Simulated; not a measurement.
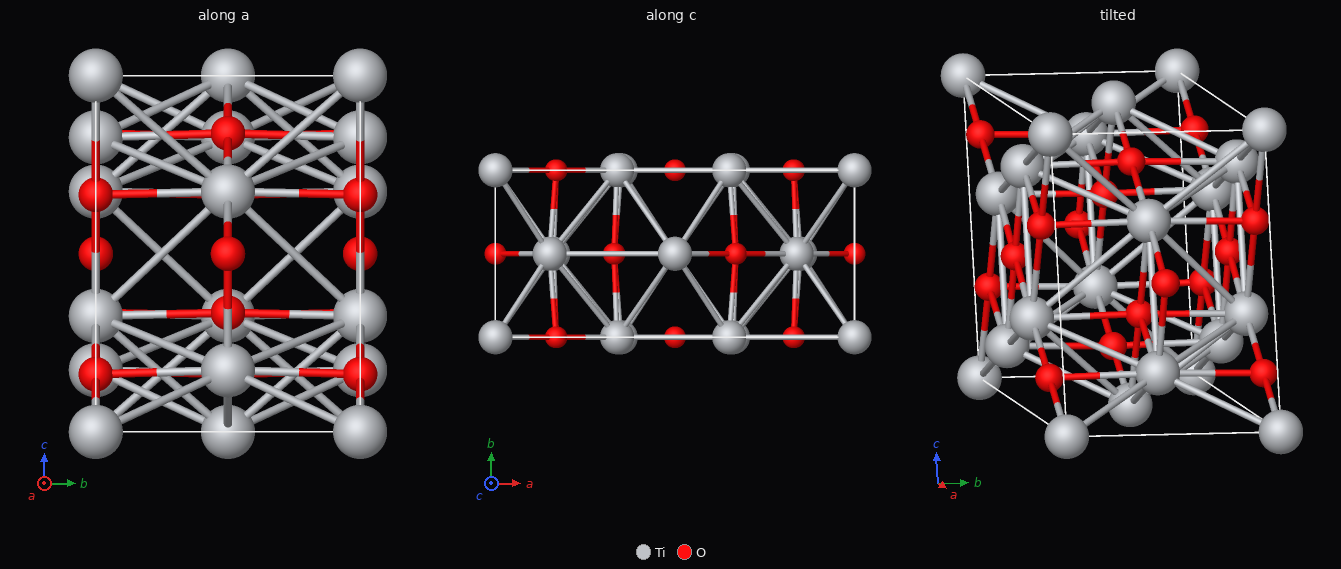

The figure gives a ball-and-stick picture of the atoms, viewed along the a axis, along the c axis and slightly off an axis. Lines trace the edges of the conventional unit cell.

Size of the cell: a = 9.15 Å, b = 4.06 Å, c = 5.74 Å, α = 90.00°, β = 107.53°, γ = 90.00°.

A stick is drawn for O–Ti up to 2.55 Å, Ti–Ti up to 3.04 Å (cut-off distances).

Find the formula by counting the atoms in the cell.

Answer. TiO. The cell holds 10 Ti, 10 O, counting shared atoms by their share.

Lattice type?

Answer. Base-centred monoclinic.

Which space group does it belong to?

Answer. C2/m (No. 12).

The cell started as a structure as deposited in the Crystallography Open Database. The cell was then strained or its atoms displaced on purpose. The atoms were relaxed in a fixed cell with DFT, PBE, plane-wave PAW, scalar-relativistic, frozen cores.

At this level of theory the cell isn't at rest (compressed, at 15 GPa), so its distances can differ from those at equilibrium, the more so the softer the solid.

The run behind this (10 atoms in its input) needed 95 s of wall time on 4 threads of Intel Xeon 6975P-C (Granite Rapids), with a peak memory of 2.1 GiB. The host was shared with other jobs. The program was a development build.
